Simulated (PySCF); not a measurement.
**Malononitrile (C3H2N2): electronic excitations at several levels of theory**

Aim: compute the electronic excitations of Malononitrile (C3H2N2) (`N#CCC#N`) at several levels, and see how far they spread and what each costs.

The runs use PySCF 2.14.0, with density-fitted response routines of our own; the level of theory stands in each step. All values are computed, except where a source is named. Atoms are numbered from 0 throughout.

**Experimental background.**

From NIST CCCBDB Release 22 (SRD 101), experimental dipoles, for the gas: dipole moment 3.73 D.

From NIST CCCBDB Release 22 (SRD 101), experimental polarizabilities, for the gas: polarisability 5.79 Å³.

How close the calculation comes is told below.

### 1 The molecule as given

7 atoms, charge 0, multiplicity 1; geometry from: MMFF94s. The atoms were then displaced at random by about 0.03 Å, so the start is not that level's minimum.

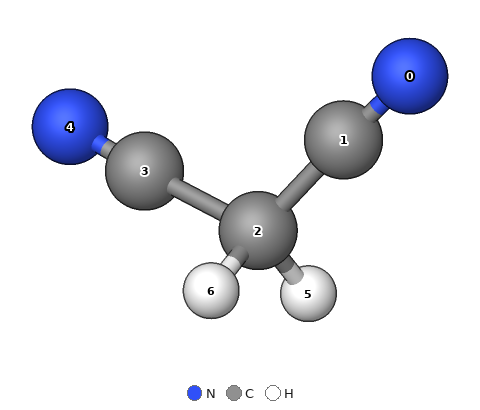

The starting geometry (nitrogen blue, carbon grey, hydrogen white), atoms numbered; sticks join atoms by distance.

### 2 Relaxing the molecule at PBE0-D3(BJ)/def2-SVP

Job settings and geometry (Å):

```
{"job": {"xc": "PBE0", "basis": "def2-SVP", "d3": "d3bj", "grid": 1, "shake": 0.03, "kind": "geom"}, "charge": 0, "multiplicity": 1}
N     -2.141750     0.899670     0.015370
C     -1.237220     0.345130    -0.001470
C     -0.060830    -0.458190    -0.017440
C      1.320230     0.363820    -0.029080
N      2.195510     0.953300    -0.071270
H     -0.003810    -1.076090     0.891530
H      0.019710    -1.129650    -0.856180
```

Launch:

```
OMP_NUM_THREADS=1 python probes_run.py task.json out
```

One launch serves the whole session: the jobs run in the order shown.

Standard output:

```text
step   0  E = -224.47717359  max force = 0.346334
step   1  E = -224.52273066  max force = 0.118324
step   2  E = -224.53768437  max force = 0.075389
step   3  E = -224.54374661  max force = 0.026582
step   4  E = -224.54433411  max force = 0.004470
step   5  E = -224.54438084  max force = 0.000972
step   6  E = -224.54441030  max force = 0.001475
step   7  E = -224.54441243  max force = 0.000491
step   8  E = -224.54441261  max force = 0.000129
optimisation converged
```

Wall time 14 s (1 thread of Intel Xeon Platinum 8488C, shared host); peak memory 0.32 GiB.

Relaxation path:

```tsv
step	energy from step 0 (eV)	largest force component (eV/Å)
0	0.0000	17.8092
1	-1.2397	6.0845
2	-1.6466	3.8767
3	-1.8115	1.3669
4	-1.8275	0.2299
5	-1.8288	0.0500
6	-1.8296	0.0758
7	-1.8297	0.0252
8	-1.8297	0.0066
```

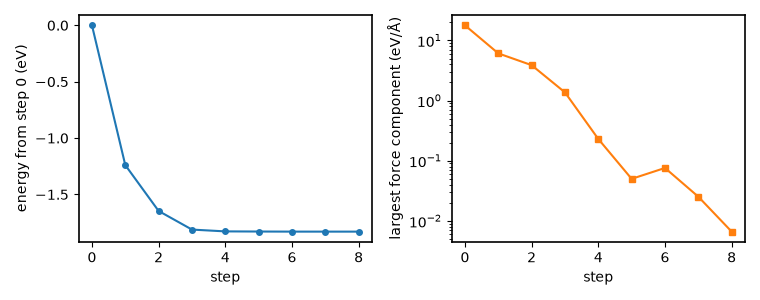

Energy and largest force along the relaxation.

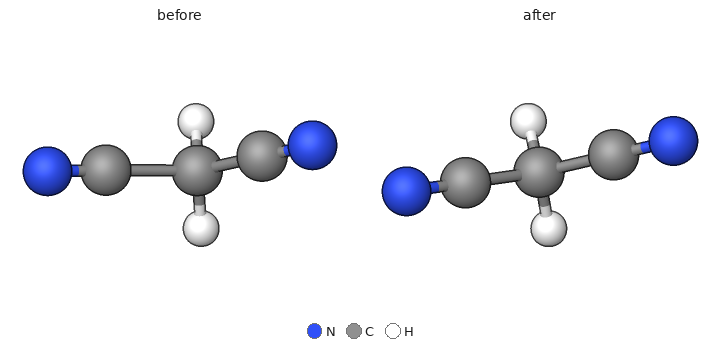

Before and after, at one scale.

Close pairs (by a distance rule), those that changed most:

```tsv
bond	before (Å)	after (Å)	change (Å)
C2–C3	1.607	1.461	-0.146
C3–N4	1.056	1.155	+0.099
N0–C1	1.061	1.155	+0.094
C1–C2	1.425	1.461	+0.037
C2–H6	1.077	1.103	+0.025
C2–H5	1.101	1.103	+0.002
```

The final coordinates are the input of the step that follows.

```tsv
at the end point	value
point group (found at 0.08 Å tolerance)	C2v
rotational constants (GHz, main isotopes)	21.179, 2.924, 2.612
dipole moment (D)	3.70
```

### 3 TDDFT and polarisability: PBE0/6-31G*

Job settings and geometry (Å):

```
{"job": {"kind": "uv", "xc": "PBE0", "basis": "6-31G*"}, "charge": 0, "multiplicity": 1}
N     -2.288855     0.651179     0.181036
C     -1.238139     0.175527     0.114460
C      0.077948    -0.454730     0.034216
C      1.161029     0.497391    -0.203182
N      2.033758     1.230585    -0.391261
H      0.275221    -0.999498     0.972597
H      0.070882    -1.202464    -0.776406
```

Method: TDDFT PBE0/6-31G*, vertical, gas phase, core orbitals frozen in the response.

Standard output:

```text
coarse grid: 6624 points
cycle   1  E = -224.6544915227  dE =  6.928e-01  |g| = 5.979e-01  |ddm| = 3.096e+00
cycle   2  E = -224.1855564928  dE =  4.689e-01  |g| = 1.558e+00  |ddm| = 1.837e+00
cycle   3  E = -224.7469422922  dE = -5.614e-01  |g| = 5.355e-02  |ddm| = 1.271e+00
cycle   4  E = -224.7476163586  dE = -6.741e-04  |g| = 2.186e-02  |ddm| = 1.027e-01
cycle   5  E = -224.7477416535  dE = -1.253e-04  |g| = 1.954e-03  |ddm| = 2.244e-02
cycle   6  E = -224.7477424231  dE = -7.696e-07  |g| = 5.695e-04  |ddm| = 2.031e-03
final grid: 66352 points
cycle   7  E = -224.7056275772  dE = -1.620e-05  |g| = 3.876e-03  |ddm| = 1.417e-02
cycle   8  E = -224.7056288194  dE = -1.242e-06  |g| = 3.416e-03  |ddm| = 7.638e-03
cycle   9  E = -224.7056313542  dE = -2.535e-06  |g| = 1.510e-03  |ddm| = 3.499e-03
cycle  10  E = -224.7056318447  dE = -4.906e-07  |g| = 2.314e-04  |ddm| = 1.220e-03
cycle  11  E = -224.7056318562  dE = -1.144e-08  |g| = 4.819e-05  |ddm| = 1.777e-04
cycle  12  E = -224.7056318565  dE = -3.120e-10  |g| = 3.480e-05  |ddm| = 5.865e-05
cycle  13  E = -224.7056318567  dE = -2.536e-10  |g| = 7.620e-06  |ddm| = 2.946e-05
converged SCF energy = -224.7056318567

Static polarisability (au): isotropic 33.881, principal 22.320 30.870 48.452

Singlet excitations
state   eV       nm        f      main configurations
  1   7.5279    164.7   0.00178   H->L 0.79, H-3->L+3 0.10
  2   7.7750    159.5   0.00000   H-3->L 0.47, H-1->L+1 0.23, H->L+3 0.20
  3   8.0679    153.7   0.00730   H-1->L 0.56, H->L+2 0.20, H-3->L+1 0.19
  4   8.1061    153.0   0.00571   H->L+1 0.42, H-2->L 0.41, H-3->L+2 0.09
  5   8.1587    152.0   0.00000   H-1->L+1 0.53, H-3->L 0.24, H-2->L+2 0.12
  6   8.2438    150.4   0.00293   H-2->L+1 0.49, H-1->L+2 0.36, H->L 0.10
  7   9.0359    137.2   0.00006   H-4->L 0.64, H-2->L+3 0.17, H-1->L 0.10
  8   9.0550    136.9   0.00003   H-5->L 0.37, H-2->L 0.30, H-1->L+3 0.19
  9   9.2645    133.8   0.00000   H-4->L+1 0.45, H-2->L+2 0.36, H-1->L+1 0.13
 10   9.2689    133.8   0.01516   H-1->L+2 0.38, H-2->L+1 0.35, H-5->L+1 0.20

Triplet excitations (Tamm-Dancoff, eV): 6.1939 6.2178 6.7325 6.8357
```

It took 3.4 s on 1 thread of Intel Xeon Platinum 8488C, shared host; peak memory 0.37 GiB.

The orbitals next to the gap, with their largest atomic shares:

```tsv
orbital	eV	atoms
HOMO−3	-10.42	N4 26 %, N0 26 %, C3 24 %
HOMO−2	-10.29	N4 26 %, N0 26 %, C3 20 %
HOMO−1	-10.05	N0 29 %, N4 29 %, C1 20 %
HOMO	-9.82	N0 26 %, N4 26 %, C1 16 %
LUMO	-0.21	N0 22 %, N4 22 %, C1 21 %
LUMO+1	0.10	C1 17 %, C3 17 %, N0 17 %
LUMO+2	0.85	C3 26 %, C1 26 %, N4 23 %
```

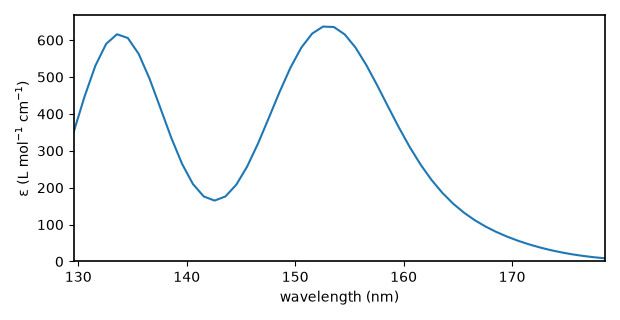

Absorption spectrum: each of the 10 states is a Gaussian band of 0.4 eV half-width at 1/e. Beyond the last state computed it falls off for lack of states.

Ground-state properties from the same run:

```tsv
property	computed	measured
dipole moment (D)	3.72	3.73
polarisability (Å³)	5.02	5.79
HOMO–LUMO gap (eV)	9.61	–
−ε(HOMO) (eV)	9.82	–
```

Measured: gas; NIST CCCBDB Release 22 (SRD 101), experimental dipoles; gas; NIST CCCBDB Release 22 (SRD 101), experimental polarizabilities.

### 4 Ultraviolet spectrum: PBE0/def2-SVP

Settings changed since step 3:

```diff
@@ -1,2 +1,2 @@
-{"job": {"kind": "uv", "xc": "PBE0", "basis": "6-31G*"}, "charge": 0, "multiplicity": 1}
+{"job": {"kind": "uv", "xc": "PBE0", "basis": "def2-SVP"}, "charge": 0, "multiplicity": 1}
 N     -2.288855     0.651179     0.181036
```

Method: TDDFT PBE0/def2-SVP, vertical, gas phase, core orbitals frozen in the response.

Standard output:

```text
coarse grid: 6624 points
cycle   1  E = -224.4173062828  dE =  6.534e-01  |g| = 6.095e-01  |ddm| = 3.179e+00
cycle   2  E = -223.9306454494  dE =  4.867e-01  |g| = 1.584e+00  |ddm| = 1.732e+00
cycle   3  E = -224.5126918885  dE = -5.820e-01  |g| = 4.906e-02  |ddm| = 1.203e+00
cycle   4  E = -224.5132439453  dE = -5.521e-04  |g| = 1.984e-02  |ddm| = 1.084e-01
cycle   5  E = -224.5133500764  dE = -1.061e-04  |g| = 1.857e-03  |ddm| = 2.682e-02
cycle   6  E = -224.5133507359  dE = -6.596e-07  |g| = 7.277e-04  |ddm| = 2.949e-03
final grid: 66352 points
cycle   7  E = -224.5402785910  dE = -1.071e-05  |g| = 3.326e-03  |ddm| = 1.338e-02
cycle   8  E = -224.5402796113  dE = -1.020e-06  |g| = 2.799e-03  |ddm| = 6.945e-03
cycle   9  E = -224.5402815366  dE = -1.925e-06  |g| = 6.807e-04  |ddm| = 2.888e-03
cycle  10  E = -224.5402816315  dE = -9.484e-08  |g| = 2.039e-04  |ddm| = 5.874e-04
cycle  11  E = -224.5402816401  dE = -8.652e-09  |g| = 4.787e-05  |ddm| = 1.643e-04
cycle  12  E = -224.5402816403  dE = -1.936e-10  |g| = 3.868e-05  |ddm| = 5.498e-05
cycle  13  E = -224.5402816407  dE = -3.287e-10  |g| = 3.505e-06  |ddm| = 2.876e-05
converged SCF energy = -224.5402816407

Static polarisability (au): isotropic 34.112, principal 23.101 31.327 47.907

Singlet excitations
state   eV       nm        f      main configurations
  1   7.5580    164.0   0.00152   H->L 0.79, H-3->L+3 0.10
  2   7.8192    158.6   0.00000   H-3->L 0.45, H-1->L+1 0.23, H->L+3 0.20
  3   8.1040    153.0   0.00591   H-1->L 0.55, H->L+2 0.21, H-3->L+1 0.18
  4   8.1337    152.4   0.00603   H->L+1 0.42, H-2->L 0.40, H-3->L+2 0.08
  5   8.1980    151.2   0.00000   H-1->L+1 0.51, H-3->L 0.24, H-2->L+2 0.12
  6   8.2729    149.9   0.00290   H-2->L+1 0.48, H-1->L+2 0.36, H->L 0.10
  7   8.9896    137.9   0.00011   H-4->L 0.69, H-2->L+3 0.14, H-1->L 0.10
  8   9.0244    137.4   0.00084   H-5->L 0.43, H-2->L 0.28, H-1->L+3 0.15
  9   9.2267    134.4   0.00000   H-4->L+1 0.49, H-2->L+2 0.31, H-1->L+1 0.13
 10   9.2445    134.1   0.01918   H-2->L+1 0.33, H-1->L+2 0.32, H-5->L+1 0.25

Triplet excitations (Tamm-Dancoff, eV): 6.2243 6.2542 6.7617 6.8681
```

Run time: 3.7 s. Hardware: 1 thread of Intel Xeon Platinum 8488C, shared host; peak memory 0.39 GiB.

In short: HOMO -9.96 eV, LUMO -0.34 eV; lowest singlet 7.56 eV.

### 5 TDDFT and polarisability: PBE0/def2-TZVP

Settings changed since step 4:

```diff
@@ -1,2 +1,2 @@
-{"job": {"kind": "uv", "xc": "PBE0", "basis": "def2-SVP"}, "charge": 0, "multiplicity": 1}
+{"job": {"kind": "uv", "xc": "PBE0", "basis": "def2-TZVP"}, "charge": 0, "multiplicity": 1}
 N     -2.288855     0.651179     0.181036
```

Method: TDDFT PBE0/def2-TZVP, vertical, gas phase, core orbitals frozen in the response.

Standard output:

```text
coarse grid: 6624 points
cycle   1  E = -224.7100289551  dE =  6.723e-01  |g| = 6.100e-01  |ddm| = 2.276e+00
cycle   2  E = -224.2320088511  dE =  4.780e-01  |g| = 1.593e+00  |ddm| = 1.799e+00
cycle   3  E = -224.8023621184  dE = -5.704e-01  |g| = 5.646e-02  |ddm| = 1.278e+00
cycle   4  E = -224.8030167938  dE = -6.547e-04  |g| = 2.770e-02  |ddm| = 1.192e-01
cycle   5  E = -224.8032059826  dE = -1.892e-04  |g| = 1.838e-03  |ddm| = 2.624e-02
cycle   6  E = -224.8032065853  dE = -6.027e-07  |g| = 9.735e-04  |ddm| = 2.491e-03
final grid: 66352 points
cycle   7  E = -224.7926953018  dE = -2.815e-05  |g| = 3.740e-03  |ddm| = 6.914e-02
cycle   8  E = -224.7926960730  dE = -7.712e-07  |g| = 3.144e-03  |ddm| = 7.593e-03
cycle   9  E = -224.7926980662  dE = -1.993e-06  |g| = 1.406e-03  |ddm| = 2.580e-03
cycle  10  E = -224.7926984674  dE = -4.012e-07  |g| = 2.927e-04  |ddm| = 1.043e-03
cycle  11  E = -224.7926984842  dE = -1.675e-08  |g| = 6.803e-05  |ddm| = 2.093e-04
cycle  12  E = -224.7926984850  dE = -7.793e-10  |g| = 3.372e-05  |ddm| = 6.048e-05
cycle  13  E = -224.7926984852  dE = -2.211e-10  |g| = 9.593e-06  |ddm| = 2.720e-05
converged SCF energy = -224.7926984852

Static polarisability (au): isotropic 39.982, principal 28.382 36.697 54.868

Singlet excitations
state   eV       nm        f      main configurations
  1   7.4572    166.3   0.00112   H->L 0.78, H-3->L+4 0.09
  2   7.7127    160.8   0.00000   H-3->L 0.42, H-1->L+1 0.24, H->L+4 0.20
  3   7.9597    155.8   0.00580   H-1->L 0.54, H->L+3 0.22, H-3->L+1 0.18
  4   7.9933    155.1   0.00564   H->L+1 0.43, H-2->L 0.38, H-3->L+3 0.08
  5   8.0501    154.0   0.00000   H-1->L+1 0.50, H-3->L 0.25, H-2->L+3 0.12
  6   8.1189    152.7   0.00192   H-2->L+1 0.48, H-1->L+3 0.38, H->L 0.10
  7   8.8850    139.5   0.00706   H->L+2 0.92
  8   8.9271    138.9   0.00344   H-4->L 0.51, H-2->L+4 0.21, H-1->L 0.14
  9   8.9509    138.5   0.00035   H-2->L 0.35, H-5->L 0.27, H-1->L+4 0.20
 10   9.1096    136.1   0.00000   H-2->L+3 0.41, H-4->L+1 0.36, H-1->L+1 0.14

Triplet excitations (Tamm-Dancoff, eV): 6.1627 6.1921 6.6764 6.7696
```

Wall time 9.9 s (1 thread of Intel Xeon Platinum 8488C, shared host); peak memory 0.69 GiB.

In short: HOMO -10.05 eV, LUMO -0.55 eV; lowest singlet 7.46 eV.

### 6 Excited states and response: PBE0/aug-cc-pVDZ

Settings changed since step 5:

```diff
@@ -1,2 +1,2 @@
-{"job": {"kind": "uv", "xc": "PBE0", "basis": "def2-TZVP"}, "charge": 0, "multiplicity": 1}
+{"job": {"kind": "uv", "xc": "PBE0", "basis": "aug-cc-pVDZ"}, "charge": 0, "multiplicity": 1}
 N     -2.288855     0.651179     0.181036
```

Level: TDDFT PBE0/aug-cc-pVDZ, vertical, gas phase, core orbitals frozen in the response.

Standard output:

```text
coarse grid: 6624 points
cycle   1  E = -224.6373082188  dE =  6.956e-01  |g| = 5.869e-01  |ddm| = 7.289e+00
cycle   2  E = -224.1698232812  dE =  4.675e-01  |g| = 1.553e+00  |ddm| = 2.522e+00
cycle   3  E = -224.7263931626  dE = -5.566e-01  |g| = 5.296e-02  |ddm| = 1.971e+00
cycle   4  E = -224.7270219310  dE = -6.288e-04  |g| = 2.223e-02  |ddm| = 1.483e-01
cycle   5  E = -224.7271554519  dE = -1.335e-04  |g| = 2.032e-03  |ddm| = 5.208e-02
cycle   6  E = -224.7271562981  dE = -8.462e-07  |g| = 7.370e-04  |ddm| = 4.668e-03
final grid: 66352 points
cycle   7  E = -224.7383253086  dE = -1.461e-05  |g| = 3.848e-03  |ddm| = 9.217e-02
cycle   8  E = -224.7383260424  dE = -7.338e-07  |g| = 3.650e-03  |ddm| = 1.924e-02
cycle   9  E = -224.7383288237  dE = -2.781e-06  |g| = 1.791e-03  |ddm| = 8.822e-03
cycle  10  E = -224.7383295174  dE = -6.936e-07  |g| = 1.544e-04  |ddm| = 2.195e-03
cycle  11  E = -224.7383295222  dE = -4.818e-09  |g| = 4.741e-05  |ddm| = 3.903e-04
cycle  12  E = -224.7383295225  dE = -3.399e-10  |g| = 3.110e-05  |ddm| = 1.064e-04
converged SCF energy = -224.7383295225

Static polarisability (au): isotropic 42.772, principal 31.593 39.349 57.373

Singlet excitations
state   eV       nm        f      main configurations
  1   7.4403    166.6   0.00073   H->L 0.42, H->L+2 0.38
  2   7.7014    161.0   0.00000   H-3->L+2 0.23, H-1->L+1 0.23, H-3->L 0.20
  3   7.9439    156.1   0.00717   H-1->L 0.35, H-1->L+2 0.22, H->L+3 0.21
  4   7.9790    155.4   0.00608   H->L+1 0.43, H-2->L 0.21, H-2->L+2 0.18
  5   8.0419    154.2   0.00000   H-1->L+1 0.47, H-3->L 0.13, H-3->L+2 0.13
  6   8.0969    153.1   0.00039   H-2->L+1 0.43, H-1->L+3 0.35, H->L 0.14
  7   8.2742    149.8   0.01051   H->L+2 0.51, H->L 0.41
  8   8.5481    145.0   0.01521   H-1->L 0.55, H-1->L+2 0.34
  9   8.6865    142.7   0.00030   H-2->L 0.71, H-2->L+2 0.10, H->L+1 0.09
 10   8.8265    140.5   0.00000   H-3->L 0.63, H->L+4 0.20, H-3->L+2 0.15

Triplet excitations (Tamm-Dancoff, eV): 6.1713 6.1996 6.6871 6.7838
```

It took 7.5 s on 1 thread of Intel Xeon Platinum 8488C, shared host; peak memory 0.52 GiB.

This run: HOMO -10.04 eV, LUMO -0.79 eV; lowest singlet 7.44 eV.

[end of part 1 of 2]
